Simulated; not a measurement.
# C₂H₃ClGaNO: a spread of methods and bases, part 2 of 2

Gaussian basis; the settings change from run to run.

## 7. r2SCANh/cc-pVTZ

Contents of in.yaml:

```yaml
crystal:
  periodic: [false, false, false]
  atoms:
    - {symbol: C, position_ang: [-0.649073, -1.399983, 1.002465]}
    - {symbol: Ga, position_ang: [0.459815, -0.181091, -0.016988]}
    - {symbol: Cl, position_ang: [2.550460, -0.471503, -0.375824]}
    - {symbol: N, position_ang: [-0.212866, 1.352849, -0.761311]}
    - {symbol: C, position_ang: [0.108781, 2.310780, -1.413294]}
    - {symbol: O, position_ang: [0.351812, 3.261131, -2.041096]}
    - {symbol: H, position_ang: [-0.927974, -0.929734, 1.947639]}
    - {symbol: H, position_ang: [-1.564427, -1.615511, 0.449310]}
    - {symbol: H, position_ang: [-0.116527, -2.326937, 1.209109]}
basis:
  gaussian: {orbitals: cc-pVTZ}
hamiltonian: {xc: {name: r2SCANh}}
output: {forces: true}
```

Run with:

```sh
$ dft run in.yaml --threads 4 --pin off --events-out ev --progress --plain --max-ram 10444MiB
```

The log of the run, shortened:

```text
Functional definition: r2SCANh
  name "r2SCANh"
  cite "Bursch, Neugebauer, Ehlert & Grimme, J. Chem. Phys. 156, 134105 (2022) doi:10.1063/5.0086040"
  cite "Furness, Kaplan, Ning, Perdew & Sun, J. Phys. Chem. Lett. 11, 8208 (2020) doi:10.1021/acs.jpclett.0c02405"
  cite "Furness, Kaplan, Ning, Perdew & Sun, J. Phys. Chem. Lett. 11, 9248 (2020) doi:10.1021/acs.jpclett.0c03077"
  parent r2scan
[...]
1494 factors; their error is unknown
[...]
mean field -70562.36083250 eV, -2593.1189317083 hartree, gradient 2.2e-5 eV, S^2 0.000000; 0 other end points of the search recorded, 0 dependent functions left out
[...]
reference -70562.36084347 eV, -2593.1189321115 hartree; 39, 39 occupied and 200, 200 virtual orbitals, 1494 factors
Total energy: -70562.36084347 eV, -2593.1189321115 hartree
Atom 0 at    -0.649073    -1.399983     1.002465 Å, force     0.010838    -0.003279    -0.005937 eV/Å
Atom 1 at     0.459815    -0.181091    -0.016988 Å, force    -0.068694     0.050908    -0.011777 eV/Å
Atom 2 at     2.550460    -0.471503    -0.375824 Å, force    -0.015603    -0.000296     0.004483 eV/Å
Atom 3 at    -0.212866     1.352849    -0.761311 Å, force    -0.016784    -0.160741     0.100317 eV/Å
Atom 4 at     0.108781     2.310780    -1.413294 Å, force     0.049979    -0.034867     0.007115 eV/Å
Atom 5 at     0.351812     3.261131    -2.041096 Å, force     0.001154     0.092359    -0.054798 eV/Å
Atom 6 at    -0.927974    -0.929734     1.947639 Å, force     0.018525    -0.038625    -0.073892 eV/Å
Atom 7 at    -1.564427    -1.615511     0.449310 Å, force     0.071175     0.017849     0.048338 eV/Å
Atom 8 at    -0.116527    -2.326937     1.209109 Å, force    -0.050590     0.076693    -0.013849 eV/Å
Dipole moment:    -0.379532    -0.508504     0.402364 e Å
```

It took 7.5 s on 4 threads of Arm Neoverse V1, shared host; peak memory 0.76 GiB.

Largest force 0.190 eV/Å, dipole 3.61 D.

## 8. wB97M-V/def2-TZVPP

Changes to in.yaml since step 7:

```diff
@@ -13,4 +13,4 @@
 basis:
-  gaussian: {orbitals: cc-pVTZ}
-hamiltonian: {xc: {name: r2SCANh}}
+  gaussian: {orbitals: def2-TZVPP}
+hamiltonian: {xc: {name: wB97M-V}}
 output: {forces: true}
```

Launched as before.

The log of the run, shortened:

```text
Functional definition: wB97M-V
  name "wB97M-V"
  cite "Mardirossian & Head-Gordon, J. Chem. Phys. 144, 214110 (2016) doi:10.1063/1.4952647"
  cite "Becke, J. Chem. Phys. 107, 8554 (1997) doi:10.1063/1.475007"
  cite "Vydrov & Van Voorhis, J. Chem. Phys. 133, 244103 (2010) doi:10.1063/1.3521275"
  # Of w^i u^j: cxij and so on, Table III.
[...]
  gx(w, u) = 1 - cx + cx01*u + cx10*w
  gss(w, u) = css00 + css04*u^4 + css10*w + css20*w^2 + css43*w^4*u^3
  gos(w, u) = cos00 + cos10*w + (cos20 + cos21*u)*w^2 + (cos60 + cos61*u)*w^6
[...]
      + integral(e_c_pw_mod_opposite_spin*gos(b97_w_opposite, b97_u_opposite)) + vv10(b, c)
1556 factors; their error is unknown
317 factors; integrals over basis functions are off by at most 2.1e-5 eV
[...]
Total energy: -70560.88365694 eV, -2593.0646465079 hartree
Atom 0 at    -0.649073    -1.399983     1.002465 Å, force    -0.012739    -0.022179     0.017720 eV/Å
Atom 1 at     0.459815    -0.181091    -0.016988 Å, force    -0.012243    -0.062865     0.041428 eV/Å
Atom 2 at     2.550460    -0.471503    -0.375824 Å, force     0.011665     0.001058    -0.003584 eV/Å
Atom 3 at    -0.212866     1.352849    -0.761311 Å, force    -0.034420    -0.011190     0.015515 eV/Å
Atom 4 at     0.108781     2.310780    -1.413294 Å, force    -0.012138    -0.019011     0.013277 eV/Å
Atom 5 at     0.351812     3.261131    -2.041096 Å, force     0.029960     0.083589    -0.056807 eV/Å
Atom 6 at    -0.927974    -0.929734     1.947639 Å, force     0.015272    -0.047613    -0.072156 eV/Å
Atom 7 at    -1.564427    -1.615511     0.449310 Å, force     0.070281     0.009399     0.054572 eV/Å
Atom 8 at    -0.116527    -2.326937     1.209109 Å, force    -0.055636     0.068813    -0.009964 eV/Å
Dipole moment:    -0.360140    -0.519254     0.403842 e Å
```

Run time: 13 s. Hardware: 4 threads of Arm Neoverse V1, shared host; peak memory 1 GiB.

Largest force 0.105 eV/Å, dipole 3.60 D.

## 9. CAM-B3LYP/aug-cc-pVDZ

This run has unrestricted orbitals, D3(BJ) with three-body dispersion, high accuracy.

Changes to in.yaml since step 8:

```diff
@@ -13,4 +13,5 @@
 basis:
-  gaussian: {orbitals: def2-TZVPP}
-hamiltonian: {xc: {name: wB97M-V}}
-output: {forces: true}
+  gaussian: {orbitals: aug-cc-pVDZ}
+magnetization: {spin_polarized: true, initial_magnetization: 0}
+hamiltonian: {xc: {name: CAM-B3LYP}, dispersion: d3bjatm}
+accuracy: high
```

Same command.

The log of the run, shortened:

```text
Functional definition: CAM-B3LYP
  name "CAM-B3LYP"
  cite "Yanai, Tew & Handy, Chem. Phys. Lett. 393, 51 (2004) doi:10.1016/j.cplett.2004.06.011"
  cite "Iikura, Tsuneda, Yanai & Hirao, J. Chem. Phys. 115, 3540 (2001) doi:10.1063/1.1383587"
  cite "Becke, Phys. Rev. A 38, 3098 (1988) doi:10.1103/PhysRevA.38.3098"
  cite "Lee, Yang & Parr, Phys. Rev. B 37, 785 (1988) doi:10.1103/PhysRevB.37.785"
  cite "Vosko, Wilk & Nusair, Can. J. Phys. 58, 1200 (1980) doi:10.1139/p80-159"
[...]
  # Exact exchange under (alpha + beta erf(omega r))/r, Becke's under what is left of 1/r.
[...]
3542 factors; integrals over basis functions are off by at most 4.2e-9 eV
828 factors; integrals over basis functions are off by at most 2.6e-9 eV
[...]
mean field -70564.34625784 eV, -2593.1918947437 hartree, gradient 3.6e-8 eV, S^2 0.000000; 0 other end points of the search recorded, 0 dependent functions left out
reference -70564.34628528 eV, -2593.1918957523 hartree; 39, 39 occupied and 143, 143 virtual orbitals, 3542 factors
Total energy: -70564.52398208 eV, -2593.1984259891 hartree
```

It took 20 s on 4 threads of Arm Neoverse V1, shared host; peak memory 1.9 GiB.

⟨S²⟩ 0.000.

## 10. BHLYP/x2c-TZVPPall

Set apart from the defaults: charge -1, multiplicity 2, density fitting with cc-pVTZ-jkfit, a grid of angular degree 11, the search for lower states set to off.

Changes to in.yaml since step 9:

```diff
@@ -13,5 +13,7 @@
 basis:
-  gaussian: {orbitals: aug-cc-pVDZ}
-magnetization: {spin_polarized: true, initial_magnetization: 0}
-hamiltonian: {xc: {name: CAM-B3LYP}, dispersion: d3bjatm}
-accuracy: high
+  gaussian: {orbitals: x2c-TZVPPall, fitting: {mean_field: cc-pVTZ-jkfit}, final_grid: {core_spheres: 5, valence_spheres: 4, degree: 11}}
+total_charge: -1
+magnetization: {spin_polarized: true, initial_magnetization: 1}
+hamiltonian: {xc: {name: BHLYP}}
+scf: {lower_state_search: off}
+output: {forces: true}
```

Launched as before.

The log of the run, shortened:

```text
Functional definition: BHLYP
  name "BHLYP"
  cite "Becke, J. Chem. Phys. 98, 1372 (1993) doi:10.1063/1.464304"
  cite "Becke, Phys. Rev. A 38, 3098 (1988) doi:10.1103/PhysRevA.38.3098"
  cite "Lee, Yang & Parr, Phys. Rev. B 37, 785 (1988) doi:10.1103/PhysRevB.37.785"
[...]
734 factors; integrals over basis functions are off by at most 1.4e0 eV
[...]
mean field -71120.35847246 eV, -2613.6249667523 hartree, gradient 2.9e-6 eV, S^2 0.756995; 0 other end points of the search recorded, 0 dependent functions left out
[...]
reference -71120.35873439 eV, -2613.6249763783 hartree; 40, 39 occupied and 216, 217 virtual orbitals, 734 factors
Total energy: -71120.35873439 eV, -2613.6249763783 hartree
Relativity: scalar
Atom 0 at    -0.649073    -1.399983     1.002465 Å, force    -0.709309    -0.172204     0.575445 eV/Å
Atom 1 at     0.459815    -0.181091    -0.016988 Å, force    -0.445540    -0.554985     0.191923 eV/Å
Atom 2 at     2.550460    -0.471503    -0.375824 Å, force     1.243317    -0.125370    -0.206959 eV/Å
Atom 3 at    -0.212866     1.352849    -0.761311 Å, force     0.437765     2.635210    -1.635889 eV/Å
Atom 4 at     0.108781     2.310780    -1.413294 Å, force    -0.991811    -2.629751     1.832345 eV/Å
Atom 5 at     0.351812     3.261131    -2.041096 Å, force     0.254209     1.004011    -0.664449 eV/Å
Atom 6 at    -0.927974    -0.929734     1.947639 Å, force     0.031819    -0.312367    -0.206440 eV/Å
Atom 7 at    -1.564427    -1.615511     0.449310 Å, force     0.307508    -0.050727     0.175929 eV/Å
Atom 8 at    -0.116527    -2.326937     1.209109 Å, force    -0.127959     0.206184    -0.061906 eV/Å
Dipole moment:    -0.220621    -0.319612     0.280856 e Å
Checks for a lower state left out: stability, starts, cluster_reference, orbital_swaps, neighbouring_geometries, increment
```

It took 9 s on 4 threads of Arm Neoverse V1, shared host; peak memory 0.68 GiB.

Largest force 3.355 eV/Å, ⟨S²⟩ 0.757.

## 11. All runs side by side

```tsv
level	charge	multiplicity	geometry	functions	energy (eV)	time
B2GP-PLYP/def2-TZVPD	1	2	shaken	278	-70529.584	1.8 min
B97/def2-TZVP	1	2	shaken	227	-70549.196	2.8 min
HF/pcseg-2	0	1	shaken, point charge	239	-70466.758	1.6 s
BHLYP/def2-mTZVPP	-1	2	relaxed	164	-70561.589	19 s
BLYP/def2-SVP	0	1	relaxed	121	-70549.036	0.9 s
r2SCANh/cc-pVTZ	0	1	relaxed	239	-70562.361	7.5 s
wB97M-V/def2-TZVPP	0	1	relaxed	256	-70560.884	13 s
CAM-B3LYP/aug-cc-pVDZ	0	1	relaxed	182	-70564.524	20 s
BHLYP/x2c-TZVPPall	-1	2	relaxed	256	-71120.359	9 s
```

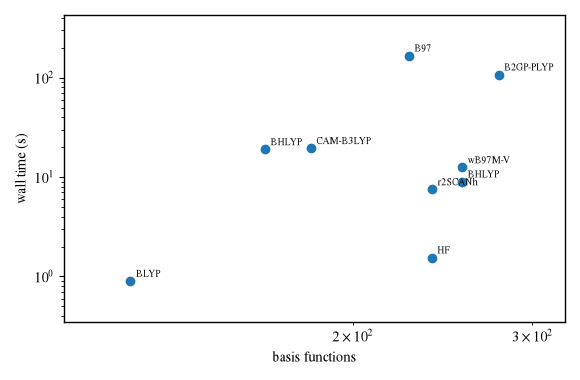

Wall time against the number of basis functions (shared host).

## 12. What came out

The summary covers parts 1 to 2.

| quantity | value |
| --- | --- |
| runs | 9 |
| quickest | BLYP/def2-SVP, 0.9 s |
| slowest | B97/def2-TZVP, 2.8 min |
| spread of total energies, same state and geometry | 15.5 eV |
| dipole, same state and geometry | 3.23 to 3.61 D |

In words: Run time spans a factor of 186, from BLYP/def2-SVP to B97/def2-TZVP. The jobs differ in tasks and options as well as level. The totals spread over 15 eV; they can't be compared across methods or bases. At the PBE0-D4/def2-TZVP geometry and in the same state, the sound runs without point charges leave forces up to 2.05 eV/Å (BLYP/def2-SVP). At that geometry and state the dipole changes by 12 % between the lowest and highest value.
